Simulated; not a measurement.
# Si_i (4-fold void) in Si3N4 (P6_3/m), charge +2

Wanted: the geometry of Si_i (4-fold void) at charge +2 in Si3N4 (P6_3/m), and the states that it brings. We take a cell of 126 host atoms with 1 Si put in.

Main program and level: unnamed code; plane-wave PAW DFT, PBEsol; relaxation and single points of a defect supercell at fixed charge in a uniform background.

**1. The starting structure**

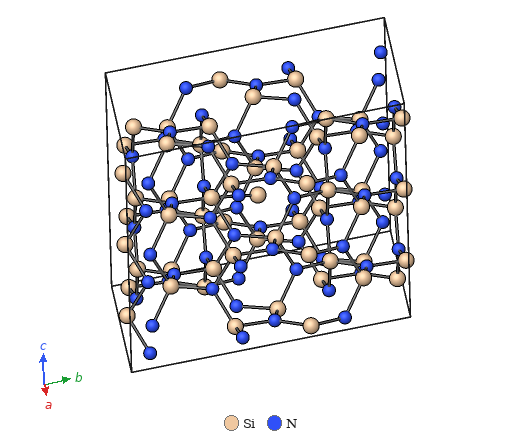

Start, viewed slightly off an axis; silicon light orange, nitrogen blue. Bonds to atoms that aren't drawn are left out. Some periodic images of atoms are drawn too.

The cell holds 127 atoms: 55 Si and 72 N. Its edges and angles: a = 13.206 Å, b = 13.206 Å, c = 8.731 Å, α = 90.0°, β = 90.0°, γ = 120.0°. It derives from Si3N4 (space group P6_3/m). Nearest the centre at fractional (0.354, 0.639, 0.218): Si127 at 0.00 Å, N25 at 2.21 Å, Si2 at 2.21 Å, N29 at 2.21 Å, N35 at 2.21 Å, N71 at 2.54 Å, Si5 at 2.58 Å, Si11 at 2.85 Å. The cell carries charge +2.

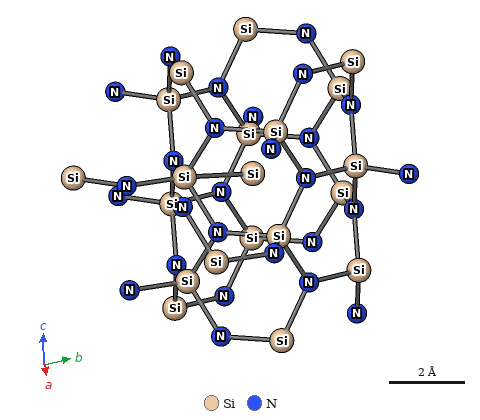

The atoms within 5 Å of the centre.

Known beforehand: the electronic dielectric constant, (4.29, 4.29, 4.37), and the static one, (8.29, 8.29, 8.25), from a response run on this crystal (DFPT, PBEsol) at that run's own cell.

The cell's shortest repeat is 8.7 Å.

**2. Relaxation, PBEsol**

Each atom starts 0.05 Å or so off its site in a random direction. Forces are taken at one point at (¼, ¼, ¼). The cell holds 2 electrons fewer than the neutral one, with a uniform background that keeps it neutral on the whole.

The input, qp2.relax/input.yaml:

```yaml
crystal:
  lattice:
    - [11.43668588, 6.60297367, 0.0]
    - [-11.43668588, 6.60297367, 0.0]
    - [0.0, 0.0, 8.73076733]
  atoms:
    - { symbol: Si, position: [0.01950046, 0.80655545, 0.25] }
    - { symbol: Si, position: [0.3528338, 0.47322211, 0.25] }
    - { symbol: Si, position: [0.68616713, 0.13988878, 0.25] }
    - { symbol: Si, position: [0.21294502, 0.01950046, 0.08333333] }
    - { symbol: Si, position: [0.54627835, 0.68616713, 0.08333333] }
    - { symbol: Si, position: [0.87961168, 0.3528338, 0.08333333] }
    - { symbol: Si, position: [0.13988878, 0.45372165, 0.08333333] }
    - { symbol: Si, position: [0.47322211, 0.12038832, 0.08333333] }
    - { symbol: Si, position: [0.80655545, 0.78705498, 0.08333333] }
    - { symbol: Si, position: [0.19344455, 0.21294502, 0.25] }
    - { symbol: Si, position: [0.52677789, 0.87961168, 0.25] }
    - { symbol: Si, position: [0.86011122, 0.54627835, 0.25] }
    - { symbol: Si, position: [0.12038832, 0.6471662, 0.25] }
    - { symbol: Si, position: [0.45372165, 0.31383287, 0.25] }
    - { symbol: Si, position: [0.78705498, 0.98049954, 0.25] }
    - { symbol: Si, position: [0.31383287, 0.86011122, 0.08333333] }
    - { symbol: Si, position: [0.6471662, 0.52677789, 0.08333333] }
    - { symbol: Si, position: [0.98049954, 0.19344455, 0.08333333] }
    - { symbol: "N", position: [0.0, 0.66666667, 0.25] }
    - { symbol: "N", position: [0.33333333, 0.33333333, 0.25] }
    - { symbol: "N", position: [0.66666667, 0.0, 0.25] }
    - { symbol: "N", position: [0.0, 0.33333333, 0.08333333] }
    - { symbol: "N", position: [0.33333333, 0.0, 0.08333333] }
    - { symbol: "N", position: [0.66666667, 0.66666667, 0.08333333] }
    - { symbol: "N", position: [0.21345843, 0.45653274, 0.25] }
    - { symbol: "N", position: [0.54679176, 0.12319941, 0.25] }
    - { symbol: "N", position: [0.8801251, 0.78986608, 0.25] }
    - { symbol: "N", position: [0.09025902, 0.8801251, 0.08333333] }
    - { symbol: "N", position: [0.42359235, 0.54679176, 0.08333333] }
    - { symbol: "N", position: [0.75692569, 0.21345843, 0.08333333] }
    - { symbol: "N", position: [0.12319941, 0.57640765, 0.08333333] }
    - { symbol: "N", position: [0.45653274, 0.24307431, 0.08333333] }
    - { symbol: "N", position: [0.78986608, 0.90974098, 0.08333333] }
    - { symbol: "N", position: [0.21013392, 0.09025902, 0.25] }
    - { symbol: "N", position: [0.54346726, 0.75692569, 0.25] }
    - { symbol: "N", position: [0.87680059, 0.42359235, 0.25] }
    - { symbol: "N", position: [0.1198749, 0.21013392, 0.08333333] }
    - { symbol: "N", position: [0.45320824, 0.87680059, 0.08333333] }
    - { symbol: "N", position: [0.78654157, 0.54346726, 0.08333333] }
    - { symbol: "N", position: [0.24307431, 0.78654157, 0.25] }
    - { symbol: "N", position: [0.57640765, 0.45320824, 0.25] }
    - { symbol: "N", position: [0.90974098, 0.1198749, 0.25] }
    - { symbol: Si, position: [0.01950046, 0.80655545, 0.58333333] }
    - { symbol: Si, position: [0.3528338, 0.47322211, 0.58333333] }
    - { symbol: Si, position: [0.68616713, 0.13988878, 0.58333333] }
    - { symbol: Si, position: [0.21294502, 0.01950046, 0.41666667] }
    - { symbol: Si, position: [0.54627835, 0.68616713, 0.41666667] }
    - { symbol: Si, position: [0.87961168, 0.3528338, 0.41666667] }
    - { symbol: Si, position: [0.13988878, 0.45372165, 0.41666667] }
    - { symbol: Si, position: [0.47322211, 0.12038832, 0.41666667] }
    - { symbol: Si, position: [0.80655545, 0.78705498, 0.41666667] }
    - { symbol: Si, position: [0.19344455, 0.21294502, 0.58333333] }
    - { symbol: Si, position: [0.52677789, 0.87961168, 0.58333333] }
    - { symbol: Si, position: [0.86011122, 0.54627835, 0.58333333] }
    - { symbol: Si, position: [0.12038832, 0.6471662, 0.58333333] }
    - { symbol: Si, position: [0.45372165, 0.31383287, 0.58333333] }
    - { symbol: Si, position: [0.78705498, 0.98049954, 0.58333333] }
    - { symbol: Si, position: [0.31383287, 0.86011122, 0.41666667] }
    - { symbol: Si, position: [0.6471662, 0.52677789, 0.41666667] }
    - { symbol: Si, position: [0.98049954, 0.19344455, 0.41666667] }
    - { symbol: "N", position: [0.0, 0.66666667, 0.58333333] }
    - { symbol: "N", position: [0.33333333, 0.33333333, 0.58333333] }
    - { symbol: "N", position: [0.66666667, 0.0, 0.58333333] }
    - { symbol: "N", position: [0.0, 0.33333333, 0.41666667] }
    - { symbol: "N", position: [0.33333333, 0.0, 0.41666667] }
    - { symbol: "N", position: [0.66666667, 0.66666667, 0.41666667] }
    - { symbol: "N", position: [0.21345843, 0.45653274, 0.58333333] }
    - { symbol: "N", position: [0.54679176, 0.12319941, 0.58333333] }
    - { symbol: "N", position: [0.8801251, 0.78986608, 0.58333333] }
    - { symbol: "N", position: [0.09025902, 0.8801251, 0.41666667] }
    - { symbol: "N", position: [0.42359235, 0.54679176, 0.41666667] }
    - { symbol: "N", position: [0.75692569, 0.21345843, 0.41666667] }
    - { symbol: "N", position: [0.12319941, 0.57640765, 0.41666667] }
    - { symbol: "N", position: [0.45653274, 0.24307431, 0.41666667] }
    - { symbol: "N", position: [0.78986608, 0.90974098, 0.41666667] }
    - { symbol: "N", position: [0.21013392, 0.09025902, 0.58333333] }
    - { symbol: "N", position: [0.54346726, 0.75692569, 0.58333333] }
    - { symbol: "N", position: [0.87680059, 0.42359235, 0.58333333] }
    - { symbol: "N", position: [0.1198749, 0.21013392, 0.41666667] }
    - { symbol: "N", position: [0.45320824, 0.87680059, 0.41666667] }
    - { symbol: "N", position: [0.78654157, 0.54346726, 0.41666667] }
    - { symbol: "N", position: [0.24307431, 0.78654157, 0.58333333] }
    - { symbol: "N", position: [0.57640765, 0.45320824, 0.58333333] }
    - { symbol: "N", position: [0.90974098, 0.1198749, 0.58333333] }
    - { symbol: Si, position: [0.01950046, 0.80655545, 0.91666667] }
    - { symbol: Si, position: [0.3528338, 0.47322211, 0.91666667] }
    - { symbol: Si, position: [0.68616713, 0.13988878, 0.91666667] }
    - { symbol: Si, position: [0.21294502, 0.01950046, 0.75] }
    - { symbol: Si, position: [0.54627835, 0.68616713, 0.75] }
    - { symbol: Si, position: [0.87961168, 0.3528338, 0.75] }
    - { symbol: Si, position: [0.13988878, 0.45372165, 0.75] }
    - { symbol: Si, position: [0.47322211, 0.12038832, 0.75] }
    - { symbol: Si, position: [0.80655545, 0.78705498, 0.75] }
    - { symbol: Si, position: [0.19344455, 0.21294502, 0.91666667] }
    - { symbol: Si, position: [0.52677789, 0.87961168, 0.91666667] }
    - { symbol: Si, position: [0.86011122, 0.54627835, 0.91666667] }
    - { symbol: Si, position: [0.12038832, 0.6471662, 0.91666667] }
    - { symbol: Si, position: [0.45372165, 0.31383287, 0.91666667] }
    - { symbol: Si, position: [0.78705498, 0.98049954, 0.91666667] }
    - { symbol: Si, position: [0.31383287, 0.86011122, 0.75] }
    - { symbol: Si, position: [0.6471662, 0.52677789, 0.75] }
    - { symbol: Si, position: [0.98049954, 0.19344455, 0.75] }
    - { symbol: "N", position: [0.0, 0.66666667, 0.91666667] }
    - { symbol: "N", position: [0.33333333, 0.33333333, 0.91666667] }
    - { symbol: "N", position: [0.66666667, 0.0, 0.91666667] }
    - { symbol: "N", position: [0.0, 0.33333333, 0.75] }
    - { symbol: "N", position: [0.33333333, 0.0, 0.75] }
    - { symbol: "N", position: [0.66666667, 0.66666667, 0.75] }
    - { symbol: "N", position: [0.21345843, 0.45653274, 0.91666667] }
    - { symbol: "N", position: [0.54679176, 0.12319941, 0.91666667] }
    - { symbol: "N", position: [0.8801251, 0.78986608, 0.91666667] }
    - { symbol: "N", position: [0.09025902, 0.8801251, 0.75] }
    - { symbol: "N", position: [0.42359235, 0.54679176, 0.75] }
    - { symbol: "N", position: [0.75692569, 0.21345843, 0.75] }
    - { symbol: "N", position: [0.12319941, 0.57640765, 0.75] }
    - { symbol: "N", position: [0.45653274, 0.24307431, 0.75] }
    - { symbol: "N", position: [0.78986608, 0.90974098, 0.75] }
    - { symbol: "N", position: [0.21013392, 0.09025902, 0.91666667] }
    - { symbol: "N", position: [0.54346726, 0.75692569, 0.91666667] }
    - { symbol: "N", position: [0.87680059, 0.42359235, 0.91666667] }
    - { symbol: "N", position: [0.1198749, 0.21013392, 0.75] }
    - { symbol: "N", position: [0.45320824, 0.87680059, 0.75] }
    - { symbol: "N", position: [0.78654157, 0.54346726, 0.75] }
    - { symbol: "N", position: [0.24307431, 0.78654157, 0.91666667] }
    - { symbol: "N", position: [0.57640765, 0.45320824, 0.91666667] }
    - { symbol: "N", position: [0.90974098, 0.1198749, 0.91666667] }
    - { symbol: Si, position: [0.353657, 0.639349, 0.218405] }
  host:
    repeats: [1, 1, 3]
    atoms:
      - { symbol: Si, position: [0.01950046, 0.80655545, 0.75] }
      - { symbol: Si, position: [0.3528338, 0.47322211, 0.75] }
      # ... 40 more atoms of the perfect host
total_charge: 2
basis:
  ecutwfc: 420
  xc_grid: 2
hamiltonian:
  xc: pbesol
  pseudopotentials: { kind: paw, paw: { folder: soft_1 }, xc_functional: pbe }
kpoints:
  mp_grid: { grid: [1, 1, 1], shift: [0.25, 0.25, 0.25] }
scf:
  occupations: { method: fixed }
  max_iter: 80
output:
  forces: true
  charged_corrections:
    epsilon: [4.29, 4.29, 4.37]
    static_epsilon: [8.29, 8.29, 8.25]
    defect_position: [0.353657, 0.639349, 0.218405]
relax:
  f_tol: 0.02
  max_steps: 80
  random_displacement: { amplitude: 0.05, seed: 1338 }
checkpoint:
  write: "../qp2.relax.run"
  compress: false
  write_wavefunctions: true
  write_every: 100000
```

Launch:

```bash
$ dft run input.yaml --threads 8 --pin off --max-ram 15073MiB --backend cpu --events-out ev --progress --plain --runs-dir out
```

Numbers of over 12 decimals in the logs are rounded to 6 here.

Log:

```text
[... repeated set-up lines and file paths are left out, and long positions are rounded to six places ...]
Engine: dft, aarch64-unknown-linux-gnu
Pseudopotentials: kind: paw
Pseudopotential: Si, paw, valence charge 4, recommended cutoff 420 eV (normal), soft_1/Si.paw
Pseudopotential: N, paw, valence charge 5, recommended cutoff 420 eV (normal), soft_1/N.paw
Functional definition: PBEsol
  exchange = pbesol_x
  correlation = pbesol_c
Crystal: 127 atoms, lattice volume = 1318.628 Å³
Basis set: ecut = 420 eV, 25805 PW (Γ), exchange–correlation on 180×180×120 points (8 copies of the dense FFT grid, shifted against one another)
Bands: 416, of which v1, the nominal top of the filled ones, is band 289 counted from 1 (288 counted from 0)
Symmetry: 1 space group operations
k-points: 1
Non-local potential: Si, projectors of the file, l = 0: 2, l = 1: 2, l = 2: 1
Non-local potential: N, projectors of the file, l = 0: 2, l = 1: 2, l = 2: 1
PAW form: soft (Blöchl's): semilocal exchange-correlation on the pseudo side does not see the compensation charge
PAW frozen core: Si, regenerated for the run's functional, and the local potential with it (the file was generated under x = pbe(κ = 0.804, μ = 0.219515), c = pbe(β = 0.066725))
PAW frozen core: N, regenerated for the run's functional, and the local potential with it (the file was generated under x = pbe(κ = 0.804, μ = 0.219515), c = pbe(β = 0.066725))
PAW one-centre angular grid: Si, 110 points (default); XC on 64 Gauss nodes
PAW one-centre angular grid: N, 110 points (default); XC on 64 Gauss nodes
Initial density: superposition of atomic densities (chi_scale 0.1, normalization cell, long waves kept (reshape's long-wave potential 0.22 eV rms))
Initial wavefunctions: pseudopotential atomic-orbital guess
Functional: x = pbesol(κ = 0.804, μ = 0.123457), c = pbesol(β = 0.046)
SCF iter   1: F=—  HF=-61695.332776 eV  |F-HF|=—  |Δ(HF+E_count)|=         —  Δρ=1.51e-1  dr2=3.19e2  ethr=3.10e-3  ⟨swp⟩=6.0  Hψ=1651  notcnv=0  defer=125
preconditioner: auto → Resta (q_TF=auto, 2.378 Å⁻¹)  ε∞=3.6  [insulator: Δε(μ)=2.722 eV  Ē_g=15.323 eV  n_scr=282 (ndim 8)  ℏωp=24.6 eV  f_vac=0.008  ε∞_Penn≈3.6]
SCF iter   2: F=—  HF=-61598.569097 eV  |F-HF|=—  |Δ(HF+E_count)|=    9.68e1  Δρ=4.89e-2  dr2=1.82e1  ethr=3.10e-3  ⟨swp⟩=4.0  Hψ=939  notcnv=0  defer=125
SCF iter   3: F=—  HF=-61595.118242 eV  |F-HF|=—  |Δ(HF+E_count)|=    3.45e0  Δρ=2.41e-2  dr2=4.30e0  ethr=3.10e-3  ⟨swp⟩=1.0  Hψ=424  notcnv=0  defer=125
SCF iter   4: F=—  HF=-61594.458790 eV  |F-HF|=—  |Δ(HF+E_count)|=   6.59e-1  Δρ=3.08e-3  dr2=1.44e-1  ethr=7.43e-4  ⟨swp⟩=4.0  Hψ=586  notcnv=0  defer=125
SCF iter   5: F=—  HF=-61594.464659 eV  |F-HF|=—  |Δ(HF+E_count)|=   5.87e-3  Δρ=1.48e-3  dr2=3.43e-2  ethr=2.49e-5  ⟨swp⟩=4.0  Hψ=589  notcnv=0  defer=125
SCF iter   6: F=—  HF=-61594.477261 eV  |F-HF|=—  |Δ(HF+E_count)|=   1.26e-2  Δρ=5.30e-4  dr2=5.14e-3  ethr=5.94e-6  ⟨swp⟩=3.0  Hψ=588  notcnv=0  defer=125
SCF iter   7: F=—  HF=-61594.479708 eV  |F-HF|=—  |Δ(HF+E_count)|=   2.45e-3  Δρ=2.46e-4  dr2=1.07e-3  ethr=8.89e-7  ⟨swp⟩=2.0  Hψ=704  notcnv=0  defer=125
SCF iter   8: F=—  HF=-61594.480334 eV  |F-HF|=—  |Δ(HF+E_count)|=   6.26e-4  Δρ=7.31e-5  dr2=1.09e-4  ethr=1.85e-7  ⟨swp⟩=2.0  Hψ=581  notcnv=0  defer=125
SCF iter   9: F=—  HF=-61594.480563 eV  |F-HF|=—  |Δ(HF+E_count)|=   2.29e-4  Δρ=3.98e-5  dr2=2.41e-5  ethr=1.89e-8  ⟨swp⟩=2.0  Hψ=584  notcnv=0  defer=125
SCF iter  10: F=-61594.480571 eV  HF=-61594.480571 eV  |F-HF|=4.58e-8  |Δ(HF+E_count)|=   8.10e-6  Δρ=1.24e-5  dr2=2.23e-6  ethr=1.73e-9  ⟨swp⟩=4.0  Hψ=1215  notcnv=0
SCF 1 converged in 10 iterations: F = -61594.480571 eV  dr2 = 2.23e-6
  greatest PAW one-centre occupation: 0.814 electrons in one spin orbital (limit 2), on the Si atom at site 126 (counted from 0), in its partial waves of l = 0
relax step   1: F+E_penalty+E_count = -61594.48057129 eV  Δ(F+E_penalty+E_count) = +0.000e0 eV  max|allowed force component| = 8.012e0 eV/Å  Δτ_max = 0.0000 Å  (10 SCF iters, dr2 threshold 1.00e-5 eV, accepted)
[...]
relax step   2: F+E_penalty+E_count = -61599.14316433 eV  Δ(F+E_penalty+E_count) = -4.663e0 eV  max|allowed force component| = 4.529e0 eV/Å  Δτ_max = 0.1854 Å  (6 SCF iters, dr2 threshold 1.00e-4 eV, accepted)
relax step   3: F+E_penalty+E_count = -61601.37749298 eV  Δ(F+E_penalty+E_count) = -2.234e0 eV  max|allowed force component| = 2.409e-1 eV/Å  Δτ_max = 0.1713 Å  (6 SCF iters, dr2 threshold 1.00e-4 eV, accepted)
relax step   4: F+E_penalty+E_count = -61601.40527594 eV  Δ(F+E_penalty+E_count) = -2.778e-2 eV  max|allowed force component| = 2.025e-1 eV/Å  Δτ_max = 0.2000 Å  (7 SCF iters, dr2 threshold 3.63e-6 eV, accepted)
relax step   5: F+E_penalty+E_count = -61601.34664749 eV  Δ(F+E_penalty+E_count) = +5.863e-2 eV  max|allowed force component| = 6.308e-1 eV/Å  Δτ_max = 0.2000 Å  (7 SCF iters, dr2 threshold 2.56e-6 eV, rejected (line search))
relax step   6: F+E_penalty+E_count = -61601.42913607 eV  Δ(F+E_penalty+E_count) = -2.386e-2 eV  max|allowed force component| = 5.052e-2 eV/Å  Δτ_max = 0.0565 Å  (8 SCF iters, accepted)
relax step   7: F+E_penalty+E_count = -61601.43161650 eV  Δ(F+E_penalty+E_count) = -2.480e-3 eV  max|allowed force component| = 3.775e-2 eV/Å  Δτ_max = 0.1000 Å  (7 SCF iters, accepted)
relax step   8: F+E_penalty+E_count = -61601.43237993 eV  Δ(F+E_penalty+E_count) = -7.634e-4 eV  max|allowed force component| = 2.328e-2 eV/Å  Δτ_max = 0.0141 Å  (7 SCF iters, accepted)
[...]
relax step   9: F+E_penalty+E_count = -61601.43308538 eV  Δ(F+E_penalty+E_count) = -7.055e-4 eV  max|allowed force component| = 1.113e-2 eV/Å  Δτ_max = 0.0314 Å  (6 SCF iters, accepted)
NSCF: frozen V_eff on 1 k-points
the band table was solved once a step of the walk had ended and its energy, with any forces and stress, was formed, with the checks that follow a solve (2180 applications of the Hamiltonian). They found nothing against the state; [...]
SCF converged after 6 iterations
Free energy (F): -61601.433085 eV
Harris-Foulkes:  -61601.433085 eV  (|F-HF|=2.04e-8)
Internal energy: -61601.433085 eV  (E = F + TS)
E sigma→0 (E₀):  -61601.433085 eV
Fermi energy:    8.084400 eV
--- Per-component energies (eV) ---
  E_band       = 569.939532
  E_kinetic    = 11960.239879
  E_local      = -17936.513628  (includes V_loc(G=0)·N_el)
  E_nonlocal   = 3690.062462
  E_hartree    = 6303.924119
  E_xc         = -7412.194989
  E_vxc        = -8156.441540  (∫ρ·V_xc dr)
  E_paw        = -36288.554718  (= ΣΔE_a)
  E_vpaw       = -1595.317715  (= ΣTr[D̂ρ^β])
  E_aug_tail   = 0.064505  (compensation charges beyond the density's cutoff)
  E_ewald      = -21922.219669
  E_core_change = 3.758953  (= ΣΔE_core)
  E_smearing   = -0.000000  (= −TS)
  E_closure    = -0.000000  (closes the sum)
  E_deformation_potential = 32.937367  (in the stress; not in F)
  Σ components = -61601.433085   (vs F -61601.433085, Δ=0.00e0)
--- Forces (eV/Å), atoms counted from 1 ---
  atom   1  Si    -0.00286372     0.00056729    -0.00117925
  atom   2  Si     0.00489254    -0.00117736     0.00404097
  [... 2 atoms left out ...]
  atom   5  Si    -0.00013262    -0.00066516    -0.00461085
  [... 1 atom left out ...]
  atom   7  Si    -0.00722310     0.00386892     0.00015468
  [... 3 atoms left out ...]
  atom  11  Si    -0.00505374    -0.00436866    -0.00331100
  [... 13 atoms left out ...]
  atom  25  N      0.00724833    -0.00111436     0.00416688
  [... 3 atoms left out ...]
  atom  29  N      0.00551020     0.00864720     0.00347057
  [... 5 atoms left out ...]
  atom  35  N      0.00224182    -0.00826849    -0.00694572
  [... 11 atoms left out ...]
  atom  47  Si     0.00222849    -0.01079946     0.00588309
  [... 23 atoms left out ...]
  atom  71  N      0.00011664    -0.00170037    -0.00006463
  [... 55 atoms left out ...]
  atom 127  Si    -0.00383853     0.01035600     0.00375705
  max |Σ_I F_I| component: 7.63e-5 eV/Å
--- Charged-cell corrections in eV (Makov–Payne, q = +2.000 e, ε = [8.290, 8.290, 8.250]) ---
  F (periodic)     = -61601.433085  (uncorrected; the corrections below are reported, never added to it)
  E_corr1          = +0.873158  (monopole, q²α_M/2ε̄L, of the cell on which ε is isotropic)
  F Makov-Payne    = -61600.559927  (F + E_corr1; no measured alignment; for a localised charge, not one spread in a band: unchecked)
  no potential alignment in this run, which stands beside a crystal: run the host's input off dft write-host-input, and read the two finished runs by dft place-levels (neither reads a slab, a wire or a sheet, whose cell leaves a vacuum)
--- Band table (eV) ---
  k-point 0: bands = ["-9.8837", "-9.5772", "-9.4673", "-9.1822", [... 408 left out ...] "17.2651", "17.2962", "17.3223", "17.3421"]
--- Relaxed structure (9 steps of the walk, 8 accepted, 0 SCFs on fresh bases) ---
  F+E_penalty+E_count = -61601.43308538 eV   max|allowed force component| = 1.113e-2 eV/Å
  atoms:
    - { symbol: Si, position: [0.020290, 0.806944, 0.250747] }
    - { symbol: Si, position: [0.353459, 0.465874, 0.254643] }
    [... 2 atoms left out ...]
    - { symbol: Si, position: [0.557040, 0.690036, 0.079331] }
    [... 1 atom left out ...]
    - { symbol: Si, position: [0.135714, 0.448576, 0.082404] }
    [... 3 atoms left out ...]
    - { symbol: Si, position: [0.530977, 0.888741, 0.252815] }
    [... 13 atoms left out ...]
    - { symbol: N, position: [0.215980, 0.457769, 0.249333] }
    [... 3 atoms left out ...]
    - { symbol: N, position: [0.419937, 0.554565, 0.088273] }
    [... 5 atoms left out ...]
    - { symbol: N, position: [0.533516, 0.752799, 0.247000] }
    [... 11 atoms left out ...]
    - { symbol: Si, position: [0.546996, 0.685255, 0.419187] }
    [... 23 atoms left out ...]
    - { symbol: N, position: [0.422210, 0.547008, 0.416619] }
    [... 55 atoms left out ...]
    - { symbol: Si, position: [0.351493, 0.665113, 0.177908] }
```

Elapsed: 2.3 min, on 8 threads of Arm Neoverse V2, shared host; peak memory 3.1 GiB; 17 min of CPU time.

(Continued in part 2 of 2.)

[Logs are printed without paths, hosts, clocks, repeated set-up lines and the standing remarks that a program may print on its own settings, such as how far it seeks lower states.]

[Hosts, paths, dates, database ids (printed as entryN), source tags and the programs' standing remarks are cut or masked in the printed files.]

[A defect's name tells the site on which it was built; relaxed atoms can leave that site.]

[For some hosts the program warned that the k-mesh of the response run may be too coarse for force constants and the static dielectric constant; such warnings are not shown here.]
